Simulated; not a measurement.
## The substitutional impurity Si_Li in LiF (Fm-3m) at charge 0

One charge state (0) of a substitutional impurity in LiF (Fm-3m), run in a cell of 54 host atoms with 1 Li taken out and 1 Si put in.

Calculated with an electronic-structure code; plane-wave PAW DFT, PBEsol; relaxation and single points of a defect supercell.

## 1. The structure

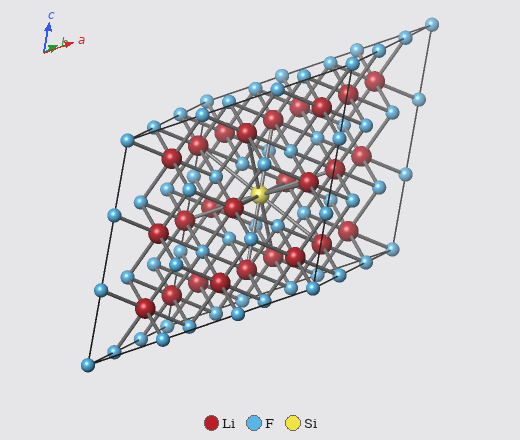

The cell as given, slightly off an axis (lithium red, fluorine blue, silicon yellow). Bonds to atoms that aren't drawn are left out. Some periodic images of atoms are drawn too.

The cell holds 54 atoms: 26 Li, 27 F and 1 Si. Its edges and angles: a = 8.499 Å, b = 8.499 Å, c = 8.499 Å, α = 60.0°, β = 60.0°, γ = 60.0°. It derives from LiF (space group Fm-3m). Nearest the centre at fractional (0.667, 0.667, 0.333): Si51 at 0.00 Å, F28 at 2.00 Å, F34 at 2.00 Å, F32 at 2.00 Å, F44 at 2.00 Å, F46 at 2.00 Å, F50 at 2.00 Å, Li13 at 2.83 Å.

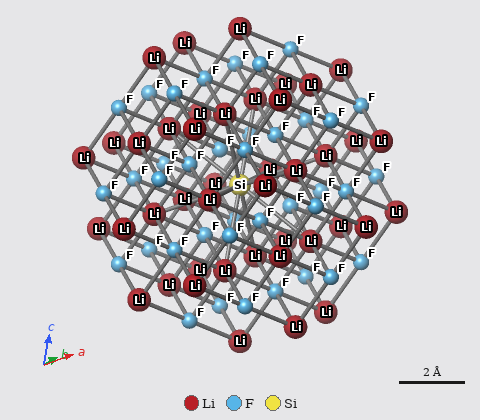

The atoms within 5 Å of the centre.

Screening for the image-charge correction: ε∞ = 2.09, ε0 = 9.46, from a response run on this crystal (DFPT, PBEsol) at that run's own cell.

The cell's shortest repeat is 8.5 Å.

The total moment is held at 1 μB.

## 2. Relaxing the atoms, PBEsol

Each atom starts 0.05 Å or so off its site in a random direction: a symmetric start keeps its symmetry, and would miss off-centre moves and Jahn–Teller distortions. Forces are taken at one point at (¼, ¼, ¼). The electron count is odd, so at least one spin is unpaired; this run locks the moment at 1 μB.

File q0_M1.relax/input.yaml:

```yaml
crystal:
  lattice:
    - [0.0, 6.00988155, 6.00988155]
    - [6.00988155, 0.0, 6.00988155]
    - [6.00988155, 6.00988155, 0.0]
  atoms:
    - { symbol: Li, position: [0.0, 0.0, 0.0] }
    - { symbol: F, position: [0.16666667, 0.16666667, 0.16666667] }
    - { symbol: Li, position: [0.0, 0.0, 0.33333333] }
    - { symbol: F, position: [0.16666667, 0.16666667, 0.5] }
    - { symbol: Li, position: [0.0, 0.0, 0.66666667] }
    - { symbol: F, position: [0.16666667, 0.16666667, 0.83333333] }
    - { symbol: Li, position: [0.0, 0.33333333, 0.0] }
    - { symbol: F, position: [0.16666667, 0.5, 0.16666667] }
    - { symbol: Li, position: [0.0, 0.33333333, 0.33333333] }
    - { symbol: F, position: [0.16666667, 0.5, 0.5] }
    - { symbol: Li, position: [0.0, 0.33333333, 0.66666667] }
    - { symbol: F, position: [0.16666667, 0.5, 0.83333333] }
    - { symbol: Li, position: [0.0, 0.66666667, 0.0] }
    - { symbol: F, position: [0.16666667, 0.83333333, 0.16666667] }
    - { symbol: Li, position: [0.0, 0.66666667, 0.33333333] }
    - { symbol: F, position: [0.16666667, 0.83333333, 0.5] }
    - { symbol: Li, position: [0.0, 0.66666667, 0.66666667] }
    - { symbol: F, position: [0.16666667, 0.83333333, 0.83333333] }
    - { symbol: Li, position: [0.33333333, 0.0, 0.0] }
    - { symbol: F, position: [0.5, 0.16666667, 0.16666667] }
    - { symbol: Li, position: [0.33333333, 0.0, 0.33333333] }
    - { symbol: F, position: [0.5, 0.16666667, 0.5] }
    - { symbol: Li, position: [0.33333333, 0.0, 0.66666667] }
    - { symbol: F, position: [0.5, 0.16666667, 0.83333333] }
    - { symbol: Li, position: [0.33333333, 0.33333333, 0.0] }
    - { symbol: F, position: [0.5, 0.5, 0.16666667] }
    - { symbol: Li, position: [0.33333333, 0.33333333, 0.33333333] }
    - { symbol: F, position: [0.5, 0.5, 0.5] }
    - { symbol: Li, position: [0.33333333, 0.33333333, 0.66666667] }
    - { symbol: F, position: [0.5, 0.5, 0.83333333] }
    - { symbol: Li, position: [0.33333333, 0.66666667, 0.0] }
    - { symbol: F, position: [0.5, 0.83333333, 0.16666667] }
    - { symbol: Li, position: [0.33333333, 0.66666667, 0.33333333] }
    - { symbol: F, position: [0.5, 0.83333333, 0.5] }
    - { symbol: Li, position: [0.33333333, 0.66666667, 0.66666667] }
    - { symbol: F, position: [0.5, 0.83333333, 0.83333333] }
    - { symbol: Li, position: [0.66666667, 0.0, 0.0] }
    - { symbol: F, position: [0.83333333, 0.16666667, 0.16666667] }
    - { symbol: Li, position: [0.66666667, 0.0, 0.33333333] }
    - { symbol: F, position: [0.83333333, 0.16666667, 0.5] }
    - { symbol: Li, position: [0.66666667, 0.0, 0.66666667] }
    - { symbol: F, position: [0.83333333, 0.16666667, 0.83333333] }
    - { symbol: Li, position: [0.66666667, 0.33333333, 0.0] }
    - { symbol: F, position: [0.83333333, 0.5, 0.16666667] }
    - { symbol: Li, position: [0.66666667, 0.33333333, 0.33333333] }
    - { symbol: F, position: [0.83333333, 0.5, 0.5] }
    - { symbol: Li, position: [0.66666667, 0.33333333, 0.66666667] }
    - { symbol: F, position: [0.83333333, 0.5, 0.83333333] }
    - { symbol: Li, position: [0.66666667, 0.66666667, 0.0] }
    - { symbol: F, position: [0.83333333, 0.83333333, 0.16666667] }
    - { symbol: Si, position: [0.66666667, 0.66666667, 0.33333333] }
    - { symbol: F, position: [0.83333333, 0.83333333, 0.5] }
    - { symbol: Li, position: [0.66666667, 0.66666667, 0.66666667] }
    - { symbol: F, position: [0.83333333, 0.83333333, 0.83333333] }
  host:
    repeats: [3, 3, 3]
    atoms:
      - { symbol: Li, position: [0.0, 0.0, 0.0] }
      - { symbol: F, position: [0.5, 0.5, 0.5] }
basis:
  ecutwfc: 420
  xc_grid: 2
hamiltonian:
  xc: pbesol
  pseudopotentials: { kind: paw, paw: { folder: soft_1 }, xc_functional: pbe }
kpoints:
  mp_grid: { grid: [1, 1, 1], shift: [0.25, 0.25, 0.25] }
magnetization:
  spin_polarized: true
  initial_magnetization: 1
  spin_locking: { lock_magnetization: hard }
scf:
  occupations: { method: fixed }
  max_iter: 100
output:
  forces: true
  charged_corrections:
    epsilon: 2.09
    static_epsilon: 9.46
    defect_position: [0.666667, 0.666667, 0.333333]
relax:
  f_tol: 0.02
  max_steps: 80
  random_displacement: { amplitude: 0.05, seed: 1624 }
checkpoint:
  write: "../q0_M1.relax.run"
  compress: false
  write_wavefunctions: true
  write_every: 100000
```

On the command line:

```console
dft run input.yaml --threads 4 --pin off --max-ram 7536MiB --backend cpu --events-out ev --progress --plain --runs-dir out
```

Numbers of over 12 decimals in the logs are rounded to 6 here.

The program printed:

```text
[... repeated set-up lines and file paths are left out, and long positions are rounded to six places ...]
Engine: dft, x86_64-unknown-linux-gnu
Pseudopotentials: kind: paw
Pseudopotential: Li, paw, valence charge 3, recommended cutoff 420 eV (normal), soft_1/Li.paw
Pseudopotential: F, paw, valence charge 7, recommended cutoff 420 eV (normal), soft_1/F.paw
Pseudopotential: Si, paw, valence charge 4, recommended cutoff 420 eV (normal), soft_1/Si.paw
Functional definition: PBEsol
  exchange = pbesol_x
  correlation = pbesol_c
Crystal: 54 atoms, lattice volume = 434.138 Å³
Basis set: ecut = 420 eV, 8441 PW (Γ), exchange–correlation on 120×120×120 points (8 copies of the dense FFT grid, shifted against one another)
Bands: 190, of which v1, the nominal top of the filled ones, is band 136 counted from 1 (135 counted from 0)
Symmetry: 1 space group operations
k-points: 1
Non-local potential: Li, projectors of the file, l = 0: 3, l = 1: 2, l = 2: 1
Non-local potential: F, projectors of the file, l = 0: 2, l = 1: 2, l = 2: 1
Non-local potential: Si, projectors of the file, l = 0: 2, l = 1: 2, l = 2: 1
PAW form: soft (Blöchl's): semilocal exchange-correlation on the pseudo side does not see the compensation charge
PAW frozen core: F, regenerated for the run's functional, and the local potential with it (the file was generated under x = pbe(κ = 0.804, μ = 0.219515), c = pbe(β = 0.066725))
PAW frozen core: Si, regenerated for the run's functional, and the local potential with it (the file was generated under x = pbe(κ = 0.804, μ = 0.219515), c = pbe(β = 0.066725))
PAW one-centre angular grid: Li, 110 points (default); XC on 64 Gauss nodes
PAW one-centre angular grid: F, 110 points (default); XC on 64 Gauss nodes
PAW one-centre angular grid: Si, 110 points (default); XC on 64 Gauss nodes
Initial density: superposition of atomic densities (chi_scale 0.1, normalization cell, long waves kept (reshape's long-wave potential 0.05 eV rms))
Starting moments: Σ|m| = 1 μB on 54 of 54 sites
Initial wavefunctions: pseudopotential atomic-orbital guess
Functional: x = pbesol(κ = 0.804, μ = 0.123457), c = pbesol(β = 0.046)
SCF iter   1: F=—  HF=-27583.082515 eV  |F-HF|=—  |Δ(HF+E_count)|=         —  Δρ=3.31e-2 (↑3.02e-2 ↓3.31e-2)  dr2=1.17e1  dr2_m=2.22e-2  M=1.000 μB ∫|m|=1.001 μB  β_m=0.30  ethr=3.10e-3  ⟨swp⟩=4.0  Hψ=1235  notcnv=0  defer=94
preconditioner: auto → Resta (q_TF=auto, 2.522 Å⁻¹)  ε∞=3.3  [insulator: Δε(μ)=0.460 eV  Ē_g=14.983 eV  n_scr=112 (ndim 8)  ℏωp=22.9 eV  f_vac=0.000  ε∞_Penn≈3.3]
spin=Collinear: Resta preconditioning applied to the charge; magnetization (m = ρ↑ − ρ↓) channel mixes plain (no charge-response kernel on spin).
SCF iter   2: F=—  HF=-27583.021041 eV  |F-HF|=—  |Δ(HF+E_count)|=   6.15e-2  Δρ=2.24e-2 (↑2.01e-2 ↓2.24e-2)  dr2=4.70e0  dr2_m=2.40e-2  M=1.000 μB ∫|m|=1.004 μB  β_m=0.54  ethr=3.10e-3  ⟨swp⟩=2.0  Hψ=403  notcnv=0  defer=102
SCF iter   3: F=—  HF=-27584.278308 eV  |F-HF|=—  |Δ(HF+E_count)|=    1.26e0  Δρ=7.41e-3 (↑7.41e-3 ↓7.20e-3)  dr2=6.04e-1  dr2_m=1.73e-2  M=1.000 μB ∫|m|=1.037 μB  β_m=0.63  ethr=1.74e-3  ⟨swp⟩=3.0  Hψ=433  notcnv=0  defer=103
SCF iter   4: F=—  HF=-27584.365164 eV  |F-HF|=—  |Δ(HF+E_count)|=   8.69e-2  Δρ=1.46e-3 (↑1.45e-3 ↓1.46e-3)  dr2=2.75e-2  dr2_m=5.93e-4  M=1.000 μB ∫|m|=1.062 μB  β_m=0.67  ethr=2.23e-4  ⟨swp⟩=3.0  Hψ=608  notcnv=0  defer=105
SCF iter   5: F=—  HF=-27584.376692 eV  |F-HF|=—  |Δ(HF+E_count)|=   1.15e-2  Δρ=5.81e-4 (↑5.81e-4 ↓5.29e-4)  dr2=2.96e-3  dr2_m=6.49e-5  M=1.000 μB ∫|m|=1.065 μB  β_m=0.77  ethr=1.01e-5  ⟨swp⟩=2.0  Hψ=505  notcnv=0  defer=105
SCF iter   6: F=—  HF=-27584.380119 eV  |F-HF|=—  |Δ(HF+E_count)|=   3.43e-3  Δρ=2.70e-4 (↑2.69e-4 ↓2.70e-4)  dr2=7.35e-4  dr2_m=2.44e-6  M=1.000 μB ∫|m|=1.065 μB  β_m=0.70  ethr=1.09e-6  ⟨swp⟩=2.0  Hψ=556  notcnv=0  defer=105
SCF iter   7: F=—  HF=-27584.380175 eV  |F-HF|=—  |Δ(HF+E_count)|=   5.63e-5  Δρ=4.40e-5 (↑4.36e-5 ↓4.40e-5)  dr2=2.42e-5  dr2_m=4.39e-7  M=1.000 μB ∫|m|=1.065 μB  β_m=0.82  ethr=2.71e-7  ⟨swp⟩=2.0  Hψ=502  notcnv=0  defer=105
SCF iter   8: F=—  HF=-27584.380193 eV  |F-HF|=—  |Δ(HF+E_count)|=   1.81e-5  Δρ=2.21e-5 (↑2.21e-5 ↓2.07e-5)  dr2=4.74e-6  dr2_m=1.20e-7  M=1.000 μB ∫|m|=1.065 μB  β_m=0.75  ethr=3.69e-9  ⟨swp⟩=4.0  Hψ=878  notcnv=0
SCF iter   9: F=—  HF=-27584.380193 eV  |F-HF|=—  |Δ(HF+E_count)|=   2.71e-7  Δρ=8.63e-6 (↑8.63e-6 ↓6.52e-6)  dr2=6.62e-7  dr2_m=2.76e-8  M=1.000 μB ∫|m|=1.065 μB  β_m=0.71  ethr=1.75e-9  ⟨swp⟩=3.5  Hψ=825  notcnv=0
SCF iter  10: F=-27584.380193 eV  HF=-27584.380193 eV  |F-HF|=9.51e-9  |Δ(HF+E_count)|=   2.68e-8  Δρ=2.52e-6 (↑2.52e-6 ↓1.53e-6)  dr2=5.33e-8  dr2_m=5.12e-9  M=1.000 μB ∫|m|=1.065 μB  ethr=2.44e-10  ⟨swp⟩=3.0  Hψ=743  notcnv=0
SCF 1 converged in 10 iterations: F = -27584.380193 eV  dr2 = 5.33e-8
  greatest PAW one-centre occupation: 1.000 electrons in one spin orbital (limit 2), on the Li atom at site 10 (counted from 0), in its partial waves of l = 0
relax step   1: F+E_penalty+E_count = -27584.38019279 eV  Δ(F+E_penalty+E_count) = +0.000e0 eV  max|allowed force component| = 2.858e0 eV/Å  Δτ_max = 0.0000 Å  (10 SCF iters, dr2 threshold 1.00e-5 eV, accepted)
[... the SCF cycles and remarks between the steps are left out from here to the last step ...]
relax step   2: F+E_penalty+E_count = -27586.04239270 eV  Δ(F+E_penalty+E_count) = -1.662e0 eV  max|allowed force component| = 2.104e0 eV/Å  Δτ_max = 0.1262 Å  (6 SCF iters, dr2 threshold 1.00e-4 eV, accepted)
relax step   3: F+E_penalty+E_count = -27587.00351983 eV  Δ(F+E_penalty+E_count) = -9.611e-1 eV  max|allowed force component| = 2.398e-1 eV/Å  Δτ_max = 0.1991 Å  (5 SCF iters, dr2 threshold 1.00e-4 eV, accepted)
relax step   4: F+E_penalty+E_count = -27587.07967639 eV  Δ(F+E_penalty+E_count) = -7.616e-2 eV  max|allowed force component| = 1.393e-1 eV/Å  Δτ_max = 0.0319 Å  (6 SCF iters, dr2 threshold 3.59e-6 eV, accepted)
relax step   5: F+E_penalty+E_count = -27587.00776962 eV  Δ(F+E_penalty+E_count) = +7.191e-2 eV  max|allowed force component| = 5.026e-1 eV/Å  Δτ_max = 0.2000 Å  (8 SCF iters, dr2 threshold 1.21e-6 eV, rejected (line search))
relax step   6: F+E_penalty+E_count = -27587.13726137 eV  Δ(F+E_penalty+E_count) = -5.758e-2 eV  max|allowed force component| = 1.482e-1 eV/Å  Δτ_max = 0.0755 Å  (9 SCF iters, accepted)
relax step   7: F+E_penalty+E_count = -27587.18265124 eV  Δ(F+E_penalty+E_count) = -4.539e-2 eV  max|allowed force component| = 1.800e-1 eV/Å  Δτ_max = 0.1000 Å  (7 SCF iters, dr2 threshold 7.41e-6 eV, accepted)
relax step   8: F+E_penalty+E_count = -27587.19780670 eV  Δ(F+E_penalty+E_count) = -1.516e-2 eV  max|allowed force component| = 1.468e-1 eV/Å  Δτ_max = 0.0631 Å  (6 SCF iters, dr2 threshold 3.24e-5 eV, accepted)
relax step   9: F+E_penalty+E_count = -27587.10873413 eV  Δ(F+E_penalty+E_count) = +8.907e-2 eV  max|allowed force component| = 6.710e-1 eV/Å  Δτ_max = 0.2000 Å  (7 SCF iters, dr2 threshold 1.43e-5 eV, rejected (line search))
relax step  10: F+E_penalty+E_count = -27587.21168285 eV  Δ(F+E_penalty+E_count) = -1.388e-2 eV  max|allowed force component| = 1.380e-1 eV/Å  Δτ_max = 0.1000 Å  (9 SCF iters, accepted)
relax step  11: F+E_penalty+E_count = -27587.19017421 eV  Δ(F+E_penalty+E_count) = +2.151e-2 eV  max|allowed force component| = 2.419e-1 eV/Å  Δτ_max = 0.1000 Å  (6 SCF iters, dr2 threshold 1.27e-5 eV, rejected (line search))
relax step  12: F+E_penalty+E_count = -27587.22123634 eV  Δ(F+E_penalty+E_count) = -9.553e-3 eV  max|allowed force component| = 7.731e-2 eV/Å  Δτ_max = 0.0324 Å  (8 SCF iters, accepted)
relax step  13: F+E_penalty+E_count = -27587.22619225 eV  Δ(F+E_penalty+E_count) = -4.956e-3 eV  max|allowed force component| = 2.781e-2 eV/Å  Δτ_max = 0.0500 Å  (7 SCF iters, dr2 threshold 1.88e-6 eV, accepted)
relax step  14: F+E_penalty+E_count = -27587.22758416 eV  Δ(F+E_penalty+E_count) = -1.392e-3 eV  max|allowed force component| = 9.475e-2 eV/Å  Δτ_max = 0.0741 Å  (8 SCF iters, accepted)
relax step  15: F+E_penalty+E_count = -27587.23001167 eV  Δ(F+E_penalty+E_count) = -2.428e-3 eV  max|allowed force component| = 2.992e-2 eV/Å  Δτ_max = 0.0277 Å  (7 SCF iters, dr2 threshold 1.16e-6 eV, accepted)
SCF iter   1: F=—  HF=-27587.228586 eV  |F-HF|=—  |Δ(HF+E_count)|=         —  Δρ=1.09e-3 (↑1.09e-3 ↓8.50e-4)  dr2=6.08e-3  dr2_m=5.93e-4  M=1.000 μB ∫|m|=1.047 μB  β_m=0.30  ethr=3.00e-5  ⟨swp⟩=5.0  Hψ=824  notcnv=0  defer=105
SCF iter   2: F=—  HF=-27587.228993 eV  |F-HF|=—  |Δ(HF+E_count)|=   4.06e-4  Δρ=7.83e-4 (↑7.83e-4 ↓5.95e-4)  dr2=3.15e-3  dr2_m=3.28e-4  M=1.000 μB ∫|m|=1.047 μB  β_m=0.65  ethr=2.24e-6  ⟨swp⟩=1.5  Hψ=399  notcnv=0  defer=105
SCF iter   3: F=—  HF=-27587.229635 eV  |F-HF|=—  |Δ(HF+E_count)|=   6.42e-4  Δρ=1.57e-4 (↑1.57e-4 ↓1.52e-4)  dr2=2.83e-4  dr2_m=5.16e-6  M=1.000 μB ∫|m|=1.047 μB  β_m=0.58  ethr=1.16e-6  ⟨swp⟩=2.0  Hψ=480  notcnv=0  defer=103
SCF iter   4: F=—  HF=-27587.229585 eV  |F-HF|=—  |Δ(HF+E_count)|=   4.97e-5  Δρ=4.35e-5 (↑4.29e-5 ↓4.35e-5)  dr2=1.46e-5  dr2_m=7.51e-7  M=1.000 μB ∫|m|=1.047 μB  β_m=0.79  ethr=1.05e-7  ⟨swp⟩=2.0  Hψ=501  notcnv=0  defer=99
SCF iter   5: F=—  HF=-27587.230162 eV  |F-HF|=—  |Δ(HF+E_count)|=   5.77e-4  Δρ=1.40e-5 (↑1.34e-5 ↓1.40e-5)  dr2=1.88e-6  dr2_m=2.14e-8  M=1.000 μB ∫|m|=1.047 μB  β_m=0.74  ethr=5.39e-9  ⟨swp⟩=2.0  Hψ=501  notcnv=0  defer=98
SCF iter   6: F=—  HF=-27587.230162 eV  |F-HF|=—  |Δ(HF+E_count)|=   1.29e-7  Δρ=4.97e-6 (↑4.91e-6 ↓4.97e-6)  dr2=2.71e-7  dr2_m=5.87e-9  M=1.000 μB ∫|m|=1.047 μB  β_m=0.69  ethr=6.93e-10  ⟨swp⟩=2.0  Hψ=500  notcnv=0  defer=98
iter 7 did not close the SCF: its close was put off for a magnetic moment that had not settled (scf_convergence_deferred on its scf_iter line)
SCF iter   7: F=-27587.230162 eV  HF=-27587.230162 eV  |F-HF|=3.84e-9  |Δ(HF+E_count)|=   2.14e-8  Δρ=1.32e-6 (↑1.32e-6 ↓1.21e-6)  dr2=2.01e-8  dr2_m=1.86e-9  M=1.000 μB ∫|m|=1.047 μB  β_m=0.85  ethr=3.69e-11  ⟨swp⟩=3.0  Hψ=824  notcnv=0
SCF iter   8: F=-27587.230162 eV  HF=-27587.230162 eV  |F-HF|=1.20e-9  |Δ(HF+E_count)|=   9.27e-9  Δρ=4.87e-7 (↑4.87e-7 ↓4.76e-7)  dr2=2.42e-9  dr2_m=7.80e-11  M=1.000 μB ∫|m|=1.047 μB  ethr=7.43e-12  ⟨swp⟩=1.0  Hψ=864  notcnv=0
SCF 16 converged in 8 iterations: F = -27587.230162 eV  dr2 = 2.42e-9
relax step  16: F+E_penalty+E_count = -27587.23016169 eV  Δ(F+E_penalty+E_count) = -1.500e-4 eV  max|allowed force component| = 1.009e-2 eV/Å  Δτ_max = 0.0261 Å  (8 SCF iters, accepted)
NSCF: frozen V_eff on 1 k-points
the band table was solved once a step of the walk had ended and its energy, with any forces and stress, was formed, with the checks that follow a solve (1847 applications of the Hamiltonian). They found nothing against the state; [...]
SCF converged after 8 iterations
Stability checked in part: among states of this total moment the steps that led to this state did not find it unstable. No probe was made; neither looks for a lower state of another moment (fixed_total_moment; see scf.lower_state_search)
Magnetization: 1.0000 μB (136.0000 up, 135.0000 down)
Absolute magnetization: 1.0520 μB (∫|ρ↑−ρ↓|, with the PAW one-centre terms)
Spin contamination: 0.0026 ħ² per cell (⟨S²⟩ above its minimum at these occupations)
Per-site moments (μB) at R_I (Å): [(-7.138508112037162e-5, 0.777125), (6.955246496157083e-5, 0.800039), (5.519649192481745e-5, 0.824487), [... 51 left out ...]
Free energy (F): -27587.230162 eV
Harris-Foulkes:  -27587.230162 eV  (|F-HF|=1.20e-9)
Internal energy: -27587.230162 eV  (E = F + TS)
E sigma→0 (E₀):  -27587.230162 eV
Fermi energy:    7.649565 (↑ 7.649565, ↓ 4.715807) eV
--- Per-component energies (eV) ---
  E_band       = -2985.353949
  E_kinetic    = 5857.198130
  E_local      = -17475.479388  (includes V_loc(G=0)·N_el)
  E_nonlocal   = 1886.388311
  E_hartree    = 6089.350496
  E_xc         = -2367.465727
  E_vxc        = -3033.921372  (∫ρ·V_xc dr)
  E_paw        = -6439.393976  (= ΣΔE_a)
  E_vpaw       = -2398.266256  (= ΣTr[D̂ρ^β])
  E_aug_tail   = 0.026438  (compensation charges beyond the density's cutoff)
  E_ewald      = -15139.031959
  E_core_change = 1.177513  (= ΣΔE_core)
  E_smearing   = -0.000000  (= −TS)
  E_closure    = -0.000000  (closes the sum)
  Σ components = -27587.230162   (vs F -27587.230162, Δ=0.00e0)
--- Forces (eV/Å), atoms counted from 1 ---
  atom   1  Li     0.00093311     0.00005682     0.00165479
  atom   2  F     -0.00040527     0.00225413     0.00070714
  [... 25 atoms left out ...]
  atom  28  F      0.00087345    -0.00947844    -0.00603990
  [... 3 atoms left out ...]
  atom  32  F     -0.00546697     0.00458487    -0.00522674
  [... 1 atom left out ...]
  atom  34  F      0.00311732     0.01009172    -0.00075107
  atom  35  Li     0.00570173    -0.00094164    -0.00401286
  [... 8 atoms left out ...]
  atom  44  F     -0.00307218    -0.00830057     0.00159453
  [... 1 atom left out ...]
  atom  46  F      0.00475492    -0.00351874     0.00622708
  atom  47  Li    -0.00209822    -0.00187061     0.00306243
  [... 2 atoms left out ...]
  atom  50  F     -0.00154542     0.00874586     0.00638240
  atom  51  Si    -0.00035157    -0.00020087     0.00095779
  [... 1 atom left out ...]
  atom  53  Li     0.00387585     0.00203595    -0.00068494
  [... 1 atom left out ...]
  max |Σ_I F_I| component: 1.24e-6 eV/Å
--- Band table (eV) ---
  k-point 0 ↑: bands = ["-39.0011", "-38.9932", "-38.9821", "-38.9744", [... 182 left out ...] "18.4970", "18.6918", "18.7525", "18.8953"]
  k-point 0 ↓: bands = ["-39.0012", "-38.9934", "-38.9822", "-38.9746", [... 182 left out ...] "18.5592", "18.7647", "18.8331", "18.9399"]
--- Relaxed structure (16 steps of the walk, 13 accepted, 0 SCFs on fresh bases) ---
  F+E_penalty+E_count = -27587.23016169 eV   max|allowed force component| = 1.009e-2 eV/Å
  atoms:
    - { symbol: Li, position: [-0.001271, 3.8362755509129985e-5, 8.953639762845976e-5] }
    - { symbol: F, position: [0.157110, 0.176332, 0.165980] }
    [... 25 atoms left out ...]
    - { symbol: F, position: [0.495909, 0.486532, 0.513927] }
    [... 3 atoms left out ...]
    - { symbol: F, position: [0.460082, 0.880577, 0.125876] }
    [... 1 atom left out ...]
    - { symbol: F, position: [0.485700, 0.847590, 0.504071] }
    - { symbol: Li, position: [0.325689, 0.667171, 0.674035] }
    [... 8 atoms left out ...]
    - { symbol: F, position: [0.847391, 0.486495, 0.162019] }
    [... 1 atom left out ...]
    - { symbol: F, position: [0.873577, 0.454097, 0.539745] }
    - { symbol: Li, position: [0.677399, 0.326372, 0.673115] }
    [... 2 atoms left out ...]
    - { symbol: F, position: [0.837691, 0.847732, 0.152136] }
    - { symbol: Si, position: [0.666189, 0.666781, 0.333390] }
    [... 1 atom left out ...]
    - { symbol: Li, position: [0.678426, 0.654857, 0.670160] }
    [... 1 atom left out ...]
```

The job ended after 2.4 min (4 threads of Intel Xeon Platinum 8375C at 2.90GHz (Ice Lake), shared host; peak memory 1.3 GiB; 6.8 min of CPU time).

(Continued in part 2 of 2.)

[Logs are printed without paths, hosts, clocks, repeated set-up lines and the standing remarks that a program may print on its own settings, such as how far it seeks lower states.]

[Hosts, paths, dates, database ids (printed as entryN), source tags and the programs' standing remarks are cut or masked in the printed files.]

[A defect's name tells the site on which it was built; relaxed atoms can leave that site.]

[For some hosts the program warned that the k-mesh of the response run may be too coarse for force constants and the static dielectric constant; such warnings are not shown here.]
